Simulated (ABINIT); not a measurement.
# Zone-centre vibrations of CsH

CsH (space group Fm3̄m, No. 225), with a = 6.095 Å. The modes were computed with LDA in ABINIT (a plane-wave cutoff of 844 eV and 6 × 6 × 6 k-points), at the computed lattice constants. Each line is drawn with a width of 8 cm⁻¹, chosen for the plot; the lines are those of transverse modes, and the longitudinal ones of polar modes lie higher.

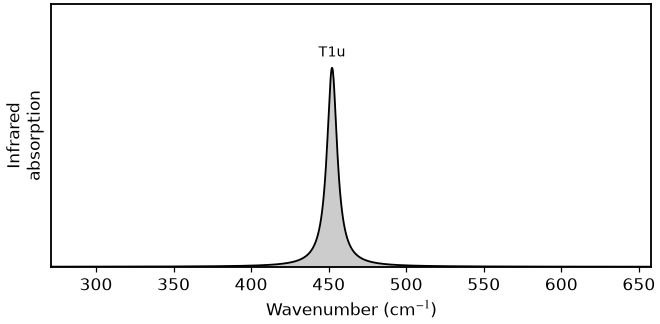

With two atoms in the primitive cell there are 3 optical modes. The two transverse ones lie at 452.2 cm⁻¹; the longitudinal one is lifted by its electric field. The vibrations raise the dielectric constant from 3.64 (electrons alone) to 9.33. By the Lyddane–Sachs–Teller relation the longitudinal partner of the single infrared mode then lies at 724 cm⁻¹.

Measured cost of this study's runs, whether or not they are used above (ABINIT, LDA, CsH, 2 atoms, k-mesh 6×6×6, cutoff 31 Ha), on shared hosts:

| run | hardware | wall time |
| --- | --- | --- |
| single point | 4 MPI ranks of Arm Neoverse V1 | 6.5 s |
| zone-centre linear response | 4 MPI ranks of Arm Neoverse V1 | 2.1 min |
| zone-centre analysis | 1 thread of Arm Neoverse V1 | 0.51 s |

Each time is that of one step. Some steps read the files of earlier runs, which need not all be listed here.
